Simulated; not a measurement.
**P_F in LiF (Fm-3m), charge 0**

One charge state (0) of a substitutional impurity in LiF (Fm-3m), run in a cell of 54 host atoms with 1 F taken out and 1 P put in.

Main program and level: unnamed code; plane-wave PAW DFT, PBEsol; relaxation and single points of a defect supercell.

## (1) Set-up

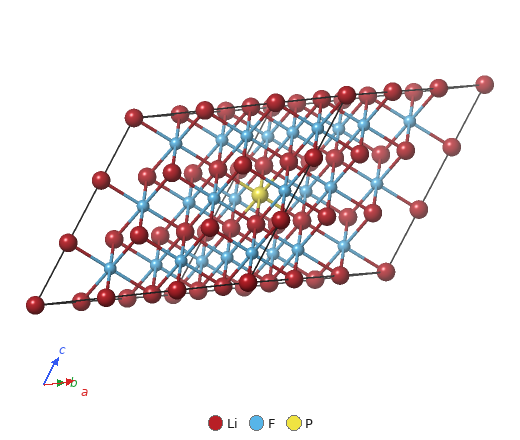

The cell as given, from a free direction (lithium red, fluorine blue, phosphorus yellow). Bonds to atoms that aren't drawn are left out. Some periodic images of atoms are drawn too.

The cell holds 54 atoms: 27 Li, 26 F and 1 P. Cell: a = 8.499 Å, b = 8.499 Å, c = 8.499 Å, α = 60.0°, β = 60.0°, γ = 60.0°. It derives from LiF (space group Fm-3m). Nearest the centre at fractional (0.500, 0.500, 0.500): P28 at 0.00 Å, Li29 at 2.00 Å, Li35 at 2.00 Å, Li51 at 2.00 Å, Li47 at 2.00 Å, Li45 at 2.00 Å, Li33 at 2.00 Å, F12 at 2.83 Å.

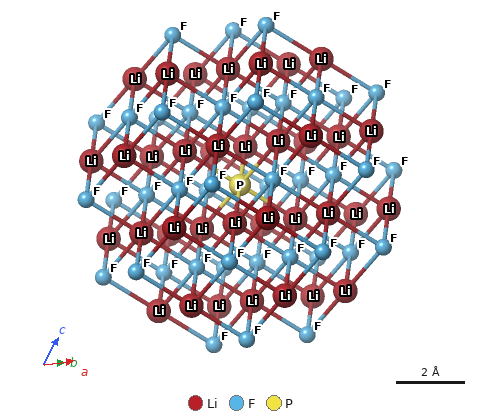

The atoms within 5 Å of the centre.

Known beforehand: the electronic dielectric constant, 2.09, and the static one, 9.46, from a response run on this crystal (DFPT, PBEsol) at that run's own cell.

The cell's shortest repeat is 8.5 Å.

## (2) Relaxation, PBEsol

Random displacements of about 0.05 Å break the site symmetry at the start, so that the relaxation can reach a distorted minimum if there is one. Forces are taken at one point at (¼, ¼, ¼).

A first try with fixed occupations did not converge (100 cycles in all, 21 s). This run has a Fermi–Dirac width of 0.01 eV.

q0.relax_smeared/input.yaml

```yaml
crystal:
  lattice:
    - [0.0, 6.00988155, 6.00988155]
    - [6.00988155, 0.0, 6.00988155]
    - [6.00988155, 6.00988155, 0.0]
  atoms:
    - { symbol: Li, position: [0.0, 0.0, 0.0] }
    - { symbol: F, position: [0.16666667, 0.16666667, 0.16666667] }
    - { symbol: Li, position: [0.0, 0.0, 0.33333333] }
    - { symbol: F, position: [0.16666667, 0.16666667, 0.5] }
    - { symbol: Li, position: [0.0, 0.0, 0.66666667] }
    - { symbol: F, position: [0.16666667, 0.16666667, 0.83333333] }
    - { symbol: Li, position: [0.0, 0.33333333, 0.0] }
    - { symbol: F, position: [0.16666667, 0.5, 0.16666667] }
    - { symbol: Li, position: [0.0, 0.33333333, 0.33333333] }
    - { symbol: F, position: [0.16666667, 0.5, 0.5] }
    - { symbol: Li, position: [0.0, 0.33333333, 0.66666667] }
    - { symbol: F, position: [0.16666667, 0.5, 0.83333333] }
    - { symbol: Li, position: [0.0, 0.66666667, 0.0] }
    - { symbol: F, position: [0.16666667, 0.83333333, 0.16666667] }
    - { symbol: Li, position: [0.0, 0.66666667, 0.33333333] }
    - { symbol: F, position: [0.16666667, 0.83333333, 0.5] }
    - { symbol: Li, position: [0.0, 0.66666667, 0.66666667] }
    - { symbol: F, position: [0.16666667, 0.83333333, 0.83333333] }
    - { symbol: Li, position: [0.33333333, 0.0, 0.0] }
    - { symbol: F, position: [0.5, 0.16666667, 0.16666667] }
    - { symbol: Li, position: [0.33333333, 0.0, 0.33333333] }
    - { symbol: F, position: [0.5, 0.16666667, 0.5] }
    - { symbol: Li, position: [0.33333333, 0.0, 0.66666667] }
    - { symbol: F, position: [0.5, 0.16666667, 0.83333333] }
    - { symbol: Li, position: [0.33333333, 0.33333333, 0.0] }
    - { symbol: F, position: [0.5, 0.5, 0.16666667] }
    - { symbol: Li, position: [0.33333333, 0.33333333, 0.33333333] }
    - { symbol: P, position: [0.5, 0.5, 0.5] }
    - { symbol: Li, position: [0.33333333, 0.33333333, 0.66666667] }
    - { symbol: F, position: [0.5, 0.5, 0.83333333] }
    - { symbol: Li, position: [0.33333333, 0.66666667, 0.0] }
    - { symbol: F, position: [0.5, 0.83333333, 0.16666667] }
    - { symbol: Li, position: [0.33333333, 0.66666667, 0.33333333] }
    - { symbol: F, position: [0.5, 0.83333333, 0.5] }
    - { symbol: Li, position: [0.33333333, 0.66666667, 0.66666667] }
    - { symbol: F, position: [0.5, 0.83333333, 0.83333333] }
    - { symbol: Li, position: [0.66666667, 0.0, 0.0] }
    - { symbol: F, position: [0.83333333, 0.16666667, 0.16666667] }
    - { symbol: Li, position: [0.66666667, 0.0, 0.33333333] }
    - { symbol: F, position: [0.83333333, 0.16666667, 0.5] }
    - { symbol: Li, position: [0.66666667, 0.0, 0.66666667] }
    - { symbol: F, position: [0.83333333, 0.16666667, 0.83333333] }
    - { symbol: Li, position: [0.66666667, 0.33333333, 0.0] }
    - { symbol: F, position: [0.83333333, 0.5, 0.16666667] }
    - { symbol: Li, position: [0.66666667, 0.33333333, 0.33333333] }
    - { symbol: F, position: [0.83333333, 0.5, 0.5] }
    - { symbol: Li, position: [0.66666667, 0.33333333, 0.66666667] }
    - { symbol: F, position: [0.83333333, 0.5, 0.83333333] }
    - { symbol: Li, position: [0.66666667, 0.66666667, 0.0] }
    - { symbol: F, position: [0.83333333, 0.83333333, 0.16666667] }
    - { symbol: Li, position: [0.66666667, 0.66666667, 0.33333333] }
    - { symbol: F, position: [0.83333333, 0.83333333, 0.5] }
    - { symbol: Li, position: [0.66666667, 0.66666667, 0.66666667] }
    - { symbol: F, position: [0.83333333, 0.83333333, 0.83333333] }
  host:
    repeats: [3, 3, 3]
    atoms:
      - { symbol: Li, position: [0.0, 0.0, 0.0] }
      - { symbol: F, position: [0.5, 0.5, 0.5] }
basis:
  ecutwfc: 420
  xc_grid: 2
hamiltonian:
  xc: pbesol
  pseudopotentials: { kind: paw, paw: { folder: soft_1 }, xc_functional: pbe }
kpoints:
  mp_grid: { grid: [1, 1, 1], shift: [0.25, 0.25, 0.25] }
scf:
  occupations: { method: fermi_dirac, width: 0.01 }
  max_iter: 100
output:
  forces: true
  charged_corrections:
    epsilon: 2.09
    static_epsilon: 9.46
    defect_position: [0.5, 0.5, 0.5]
relax:
  f_tol: 0.02
  max_steps: 80
  random_displacement: { amplitude: 0.05, seed: 640 }
checkpoint:
  write: "../q0.relax_smeared.run"
  compress: false
  write_wavefunctions: true
  write_every: 100000
```

On the command line:

```
dft run input.yaml --threads 4 --pin off --max-ram 7536MiB --backend cpu --events-out ev --progress --plain --runs-dir out
```

Numbers of over 12 decimals in the logs are rounded to 6 here.

Output:

```text
[... repeated set-up lines and file paths are left out, and long positions are rounded to six places ...]
Engine: dft, aarch64-unknown-linux-gnu
Pseudopotentials: kind: paw
Pseudopotential: Li, paw, valence charge 3, recommended cutoff 420 eV (normal), soft_1/Li.paw
Pseudopotential: F, paw, valence charge 7, recommended cutoff 420 eV (normal), soft_1/F.paw
Pseudopotential: P, paw, valence charge 5, recommended cutoff 420 eV (normal), soft_1/P.paw
Functional definition: PBEsol
  exchange = pbesol_x
  correlation = pbesol_c
Crystal: 54 atoms, lattice volume = 434.138 Å³
Basis set: ecut = 420 eV, 8441 PW (Γ), exchange–correlation on 120×120×120 points (8 copies of the dense FFT grid, shifted against one another)
Bands: 188, of which v1, the nominal top of the filled ones, is band 134 counted from 1 (133 counted from 0)
Symmetry: 1 space group operations
k-points: 1
Non-local potential: Li, projectors of the file, l = 0: 3, l = 1: 2, l = 2: 1
Non-local potential: F, projectors of the file, l = 0: 2, l = 1: 2, l = 2: 1
Non-local potential: P, projectors of the file, l = 0: 2, l = 1: 2, l = 2: 1
PAW form: soft (Blöchl's): semilocal exchange-correlation on the pseudo side does not see the compensation charge
PAW frozen core: F, regenerated for the run's functional, and the local potential with it (the file was generated under x = pbe(κ = 0.804, μ = 0.219515), c = pbe(β = 0.066725))
PAW frozen core: P, regenerated for the run's functional, and the local potential with it (the file was generated under x = pbe(κ = 0.804, μ = 0.219515), c = pbe(β = 0.066725))
PAW one-centre angular grid: Li, 110 points (default); XC on 64 Gauss nodes
PAW one-centre angular grid: F, 110 points (default); XC on 64 Gauss nodes
PAW one-centre angular grid: P, 110 points (default); XC on 64 Gauss nodes
Initial density: superposition of atomic densities (chi_scale 0.1, normalization cell, long waves kept (reshape's long-wave potential 0.60 eV rms))
Initial wavefunctions: pseudopotential atomic-orbital guess
Functional: x = pbesol(κ = 0.804, μ = 0.123457), c = pbesol(β = 0.046)
SCF iter   1: F=—  HF=-27113.066365 eV  |F-HF|=—  |Δ(HF+E_count)|=         —  Δρ=9.58e-2  dr2=6.58e1  ethr=3.10e-3  ⟨swp⟩=6.0  Hψ=791  notcnv=0  defer=30
preconditioner: auto → Resta (q_TF=auto, 2.518 Å⁻¹)  ε∞=3.0  [insulator: Δε(μ)=0.110 eV  Ē_g=18.498 eV  σ=0.010 eV  W_gap=0.99  n_scr=112 (ndim 8)  ℏωp=26.1 eV  f_vac=0.000  D(μ)=1.63/eV (n_scr^D=0)  ε∞_Penn≈3.0]
SCF iter   2: F=—  HF=-27105.090082 eV  |F-HF|=—  |Δ(HF+E_count)|=    7.98e0  Δρ=4.00e-2  dr2=4.91e0  ethr=3.10e-3  ⟨swp⟩=3.0  Hψ=310  notcnv=0  defer=45
SCF iter   3: F=—  HF=-27105.488537 eV  |F-HF|=—  |Δ(HF+E_count)|=   3.98e-1  Δρ=2.45e-2  dr2=2.10e0  ethr=1.83e-3  ⟨swp⟩=2.0  Hψ=225  notcnv=0  defer=45
SCF iter   4: F=—  HF=-27105.323097 eV  |F-HF|=—  |Δ(HF+E_count)|=   1.65e-1  Δρ=1.98e-2  dr2=1.66e0  ethr=7.83e-4  ⟨swp⟩=2.0  Hψ=226  notcnv=0  defer=45
SCF iter   5: F=—  HF=-27105.358845 eV  |F-HF|=—  |Δ(HF+E_count)|=   3.57e-2  Δρ=1.84e-2  dr2=1.45e0  ethr=6.20e-4  ⟨swp⟩=2.0  Hψ=233  notcnv=0  defer=45
SCF iter   6: F=—  HF=-27105.357686 eV  |F-HF|=—  |Δ(HF+E_count)|=   1.16e-3  Δρ=2.04e-2  dr2=1.78e0  ethr=5.40e-4  ⟨swp⟩=1.0  Hψ=217  notcnv=0  defer=45
SCF iter   7: F=—  HF=-27105.253309 eV  |F-HF|=—  |Δ(HF+E_count)|=   1.04e-1  Δρ=5.50e-3  dr2=1.30e-1  ethr=5.40e-4  ⟨swp⟩=1.0  Hψ=143  notcnv=0  defer=45
SCF iter   8: F=—  HF=-27105.265464 eV  |F-HF|=—  |Δ(HF+E_count)|=   1.22e-2  Δρ=1.18e-2  dr2=6.03e-1  ethr=4.85e-5  ⟨swp⟩=2.0  Hψ=229  notcnv=0  defer=45
SCF iter   9: F=—  HF=-27105.265649 eV  |F-HF|=—  |Δ(HF+E_count)|=   1.85e-4  Δρ=1.02e-2  dr2=4.55e-1  ethr=4.85e-5  ⟨swp⟩=2.0  Hψ=229  notcnv=0  defer=45
SCF iter  10: F=—  HF=-27105.260790 eV  |F-HF|=—  |Δ(HF+E_count)|=   4.86e-3  Δρ=8.57e-3  dr2=3.19e-1  ethr=4.85e-5  ⟨swp⟩=1.0  Hψ=217  notcnv=0  defer=45
SCF iter  11: F=—  HF=-27105.253847 eV  |F-HF|=—  |Δ(HF+E_count)|=   6.94e-3  Δρ=3.98e-3  dr2=6.76e-2  ethr=4.85e-5  ⟨swp⟩=1.0  Hψ=143  notcnv=0  defer=45
SCF iter  12: F=—  HF=-27105.253293 eV  |F-HF|=—  |Δ(HF+E_count)|=   5.54e-4  Δρ=3.08e-3  dr2=4.03e-2  ethr=2.52e-5  ⟨swp⟩=2.0  Hψ=144  notcnv=0  defer=45
SCF iter  13: F=—  HF=-27105.254338 eV  |F-HF|=—  |Δ(HF+E_count)|=   1.04e-3  Δρ=4.58e-3  dr2=9.17e-2  ethr=1.50e-5  ⟨swp⟩=1.0  Hψ=143  notcnv=0  defer=45  recentre
SCF iter  14: F=—  HF=-27105.252537 eV  |F-HF|=—  |Δ(HF+E_count)|=   1.80e-3  Δρ=1.05e-3  dr2=4.65e-3  ethr=1.50e-5  ⟨swp⟩=1.0  Hψ=143  notcnv=0  defer=45
SCF iter  15: F=—  HF=-27105.253038 eV  |F-HF|=—  |Δ(HF+E_count)|=   5.02e-4  Δρ=1.70e-3  dr2=1.27e-2  ethr=1.73e-6  ⟨swp⟩=2.0  Hψ=149  notcnv=0  defer=45
SCF iter  16: F=—  HF=-27105.252788 eV  |F-HF|=—  |Δ(HF+E_count)|=   2.51e-4  Δρ=1.69e-4  dr2=1.40e-4  ethr=1.73e-6  ⟨swp⟩=1.0  Hψ=143  notcnv=0  defer=45
SCF iter  17: F=—  HF=-27105.252785 eV  |F-HF|=—  |Δ(HF+E_count)|=   3.05e-6  Δρ=1.39e-4  dr2=8.58e-5  ethr=5.22e-8  ⟨swp⟩=2.0  Hψ=146  notcnv=0  defer=45
SCF iter  18: F=—  HF=-27105.252787 eV  |F-HF|=—  |Δ(HF+E_count)|=   2.14e-6  Δρ=2.16e-4  dr2=2.01e-4  ethr=3.20e-8  ⟨swp⟩=1.0  Hψ=143  notcnv=0  defer=45  recentre
SCF iter  19: F=—  HF=-27105.252784 eV  |F-HF|=—  |Δ(HF+E_count)|=   3.29e-6  Δρ=8.70e-5  dr2=3.62e-5  ethr=3.20e-8  ⟨swp⟩=1.0  Hψ=143  notcnv=0  defer=45
SCF iter  20: F=-27105.252779 eV  HF=-27105.252783 eV  |F-HF|=3.87e-6  |Δ(HF+E_count)|=   8.42e-7  Δρ=3.15e-5  dr2=5.39e-6  ethr=3.73e-9  ⟨swp⟩=2.0  Hψ=417  notcnv=0
SCF 1 converged in 20 iterations: F = -27105.252779 eV  dr2 = 5.39e-6
  greatest PAW one-centre occupation: 1.000 electrons in one spin orbital (limit 2), on the Li atom at site 28 (counted from 0), in its partial waves of l = 0
relax step   1: F+E_penalty+E_count = -27105.25277892 eV  Δ(F+E_penalty+E_count) = +0.000e0 eV  max|allowed force component| = 3.448e0 eV/Å  Δτ_max = 0.0000 Å  (20 SCF iters, dr2 threshold 1.00e-5 eV, accepted)
[... the SCF cycles and remarks between the steps are left out from here to the last step ...]
relax step   2: F+E_penalty+E_count = -27106.70979715 eV  Δ(F+E_penalty+E_count) = -1.457e0 eV  max|allowed force component| = 2.017e0 eV/Å  Δτ_max = 0.1071 Å  (19 SCF iters, dr2 threshold 1.00e-4 eV, accepted)
relax step   3: F+E_penalty+E_count = -27107.63099105 eV  Δ(F+E_penalty+E_count) = -9.212e-1 eV  max|allowed force component| = 1.936e-1 eV/Å  Δτ_max = 0.1695 Å  (21 SCF iters, dr2 threshold 1.00e-4 eV, accepted)
relax step   4: F+E_penalty+E_count = -27107.57367276 eV  Δ(F+E_penalty+E_count) = +5.732e-2 eV  max|allowed force component| = 3.779e-1 eV/Å  Δτ_max = 0.1855 Å  (14 SCF iters, dr2 threshold 2.34e-6 eV, rejected (line search))
relax step   5: F+E_penalty+E_count = -27107.65619721 eV  Δ(F+E_penalty+E_count) = -2.521e-2 eV  max|allowed force component| = 5.782e-2 eV/Å  Δτ_max = 0.0560 Å  (24 SCF iters, accepted)
relax step   6: F+E_penalty+E_count = -27107.66038850 eV  Δ(F+E_penalty+E_count) = -4.191e-3 eV  max|allowed force component| = 6.339e-2 eV/Å  Δτ_max = 0.1000 Å  (18 SCF iters, accepted)
SCF iter   1: F=—  HF=-27107.704971 eV  |F-HF|=—  |Δ(HF+E_count)|=         —  Δρ=2.00e-2  dr2=1.91e0  ethr=3.91e-4  ⟨swp⟩=4.0  Hψ=390  notcnv=0  defer=31
SCF iter   2: F=—  HF=-27107.802696 eV  |F-HF|=—  |Δ(HF+E_count)|=   9.77e-2  Δρ=1.48e-2  dr2=9.28e-1  ethr=3.91e-4  ⟨swp⟩=2.0  Hψ=304  notcnv=0  defer=44
SCF iter   3: F=—  HF=-27107.827274 eV  |F-HF|=—  |Δ(HF+E_count)|=   2.46e-2  Δρ=1.90e-2  dr2=1.58e0  ethr=3.46e-4  ⟨swp⟩=2.0  Hψ=230  notcnv=0  defer=45
SCF iter   4: F=—  HF=-27107.723961 eV  |F-HF|=—  |Δ(HF+E_count)|=   1.03e-1  Δρ=1.16e-2  dr2=5.88e-1  ethr=3.46e-4  ⟨swp⟩=1.0  Hψ=143  notcnv=0  defer=45
SCF iter   5: F=—  HF=-27107.736202 eV  |F-HF|=—  |Δ(HF+E_count)|=   1.22e-2  Δρ=1.64e-2  dr2=1.20e0  ethr=2.19e-4  ⟨swp⟩=2.0  Hψ=224  notcnv=0  defer=45
SCF iter   6: F=—  HF=-27107.689219 eV  |F-HF|=—  |Δ(HF+E_count)|=   4.70e-2  Δρ=1.28e-2  dr2=7.34e-1  ethr=2.19e-4  ⟨swp⟩=1.0  Hψ=217  notcnv=0  defer=45
SCF iter   7: F=—  HF=-27107.666314 eV  |F-HF|=—  |Δ(HF+E_count)|=   2.29e-2  Δρ=3.91e-3  dr2=6.81e-2  ethr=2.19e-4  ⟨swp⟩=1.0  Hψ=143  notcnv=0  defer=45
SCF iter   8: F=—  HF=-27107.666951 eV  |F-HF|=—  |Δ(HF+E_count)|=   6.37e-4  Δρ=4.68e-3  dr2=9.85e-2  ethr=2.54e-5  ⟨swp⟩=1.0  Hψ=143  notcnv=0  defer=45
SCF iter   9: F=—  HF=-27107.665534 eV  |F-HF|=—  |Δ(HF+E_count)|=   1.42e-3  Δρ=3.23e-3  dr2=4.70e-2  ethr=2.54e-5  ⟨swp⟩=1.0  Hψ=143  notcnv=0  defer=45
SCF iter  10: F=—  HF=-27107.665876 eV  |F-HF|=—  |Δ(HF+E_count)|=   3.42e-4  Δρ=1.47e-3  dr2=9.38e-3  ethr=1.75e-5  ⟨swp⟩=2.0  Hψ=148  notcnv=0  defer=45
SCF iter  11: F=—  HF=-27107.664776 eV  |F-HF|=—  |Δ(HF+E_count)|=   1.10e-3  Δρ=7.84e-4  dr2=2.79e-3  ethr=3.50e-6  ⟨swp⟩=2.0  Hψ=227  notcnv=0  defer=45
SCF iter  12: F=—  HF=-27107.664729 eV  |F-HF|=—  |Δ(HF+E_count)|=   4.64e-5  Δρ=5.01e-4  dr2=1.14e-3  ethr=1.04e-6  ⟨swp⟩=1.0  Hψ=143  notcnv=0  defer=45
SCF iter  13: F=—  HF=-27107.664753 eV  |F-HF|=—  |Δ(HF+E_count)|=   2.39e-5  Δρ=5.01e-4  dr2=1.14e-3  ethr=4.24e-7  ⟨swp⟩=1.0  Hψ=143  notcnv=0  defer=45
SCF iter  14: F=—  HF=-27107.664743 eV  |F-HF|=—  |Δ(HF+E_count)|=   1.03e-5  Δρ=1.26e-4  dr2=7.11e-5  ethr=4.24e-7  ⟨swp⟩=1.0  Hψ=143  notcnv=0  defer=45
SCF iter  15: F=—  HF=-27107.665003 eV  |F-HF|=—  |Δ(HF+E_count)|=   2.60e-4  Δρ=5.34e-5  dr2=1.30e-5  ethr=2.65e-8  ⟨swp⟩=1.0  Hψ=143  notcnv=0  defer=45
SCF iter  16: F=—  HF=-27107.665003 eV  |F-HF|=—  |Δ(HF+E_count)|=   2.32e-7  Δρ=2.55e-5  dr2=2.90e-6  ethr=4.84e-9  ⟨swp⟩=2.0  Hψ=223  notcnv=0  defer=45
SCF iter  17: F=—  HF=-27107.665002 eV  |F-HF|=—  |Δ(HF+E_count)|=   1.86e-7  Δρ=2.57e-5  dr2=3.04e-6  ethr=1.08e-9  ⟨swp⟩=2.0  Hψ=223  notcnv=0  defer=45
SCF iter  18: F=-27107.665002 eV  HF=-27107.665002 eV  |F-HF|=5.25e-8  |Δ(HF+E_count)|=   5.82e-8  Δρ=4.07e-6  dr2=8.35e-8  ethr=3.73e-11  ⟨swp⟩=3.0  Hψ=552  notcnv=0
SCF 7 converged in 18 iterations: F = -27107.665002 eV  dr2 = 8.35e-8
relax step   7: F+E_penalty+E_count = -27107.66500223 eV  Δ(F+E_penalty+E_count) = -4.614e-3 eV  max|allowed force component| = 1.406e-2 eV/Å  Δτ_max = 0.0223 Å  (18 SCF iters, accepted)
NSCF: frozen V_eff on 1 k-points
the band table was solved once a step of the walk had ended and its energy, with any forces and stress, was formed, with the checks that follow a solve (836 applications of the Hamiltonian). They found nothing against the state; [...]
SCF converged after 18 iterations
Free energy (F): -27107.665002 eV
Harris-Foulkes:  -27107.665002 eV  (|F-HF|=5.25e-8)
Internal energy: -27107.634902 eV  (E = F + TS)
E sigma→0 (E₀):  -27107.649952 eV
Entropy (-TS):   -0.030100 eV (-0.557 meV/atom)
Fermi energy:    5.468801 eV
--- Per-component energies (eV) ---
  E_band       = -3033.607595
  E_kinetic    = 5707.966720
  E_local      = -17222.093004  (includes V_loc(G=0)·N_el)
  E_nonlocal   = 1790.414456
  E_hartree    = 6000.459010
  E_xc         = -2316.226879
  E_vxc        = -2960.374580  (∫ρ·V_xc dr)
  E_paw        = -6311.578023  (= ΣΔE_a)
  E_vpaw       = -2350.464082  (= ΣTr[D̂ρ^β])
  E_aug_tail   = 0.025629  (compensation charges beyond the density's cutoff)
  E_ewald      = -14757.752416
  E_core_change = 1.149605  (= ΣΔE_core)
  E_smearing   = -0.030100  (= −TS)
  E_closure    = 0.000000  (closes the sum)
  Σ components = -27107.665002   (vs F -27107.665002, Δ=0.00e0)
--- Forces (eV/Å), atoms counted from 1 ---
  atom   1  Li     0.00060194    -0.00019304     0.00252469
  atom   2  F     -0.00008960     0.00031027    -0.00017053
  [... 7 atoms left out ...]
  atom  10  F      0.00669401    -0.00235464    -0.00207787
  [... 13 atoms left out ...]
  atom  24  F     -0.00015665    -0.00956639     0.01163028
  [... 3 atoms left out ...]
  atom  28  P     -0.00025657     0.00005196     0.00053922
  atom  29  Li    -0.00042867     0.00195790     0.00889069
  [... 2 atoms left out ...]
  atom  32  F     -0.00027918     0.00972728    -0.00916330
  atom  33  Li    -0.00002690     0.00821036     0.00307302
  [... 1 atom left out ...]
  atom  35  Li    -0.00907214     0.00080738     0.00011422
  [... 9 atoms left out ...]
  atom  45  Li     0.00723958    -0.00214259    -0.00034376
  [... 1 atom left out ...]
  atom  47  Li     0.00121740    -0.00876531    -0.00108890
  [... 3 atoms left out ...]
  atom  51  Li     0.00124543    -0.00314822    -0.00638171
  [... 3 atoms left out ...]
  max |Σ_I F_I| component: 8.93e-6 eV/Å
--- Band table (eV) ---
  k-point 0: bands = ["-38.9139", "-38.8911", "-38.8806", "-38.8797", [... 180 left out ...] "18.3332", "18.6235", "18.8603", "18.8659"]
--- Relaxed structure (7 steps of the walk, 6 accepted, 0 SCFs on fresh bases) ---
  F+E_penalty+E_count = -27107.66500223 eV   max|allowed force component| = 1.406e-2 eV/Å
  atoms:
    - { symbol: Li, position: [0.000260, 1.6389823767331727e-5, -0.000336] }
    - { symbol: F, position: [0.166317, 0.165938, 0.165478] }
    [... 7 atoms left out ...]
    - { symbol: F, position: [0.154528, 0.498923, 0.498480] }
    [... 13 atoms left out ...]
    - { symbol: F, position: [0.500298, 0.161143, 0.838534] }
    [... 3 atoms left out ...]
    - { symbol: P, position: [0.500170, 0.500155, 0.499663] }
    - { symbol: Li, position: [0.312197, 0.312794, 0.672733] }
    [... 2 atoms left out ...]
    - { symbol: F, position: [0.500315, 0.838962, 0.160740] }
    - { symbol: Li, position: [0.312135, 0.673071, 0.312439] }
    [... 1 atom left out ...]
    - { symbol: Li, position: [0.326741, 0.687906, 0.687199] }
    [... 9 atoms left out ...]
    - { symbol: Li, position: [0.674068, 0.312220, 0.312190] }
    [... 1 atom left out ...]
    - { symbol: Li, position: [0.688398, 0.326825, 0.686807] }
    [... 3 atoms left out ...]
    - { symbol: Li, position: [0.688458, 0.687194, 0.326532] }
    [... 3 atoms left out ...]
```

The job ended after 46 s (4 threads of Arm Neoverse V1, shared host; peak memory 0.8 GiB).

[end of part 1 of 2]

[Logs are printed without paths, hosts, clocks, repeated set-up lines and the standing remarks that a program may print on its own settings, such as how far it seeks lower states.]

[Hosts, paths, dates, database ids (printed as entryN), source tags and the programs' standing remarks are cut or masked in the printed files.]

[A defect's name tells the site on which it was built; relaxed atoms can leave that site.]

[For some hosts the program warned that the k-mesh of the response run may be too coarse for force constants and the static dielectric constant; such warnings are not shown here.]
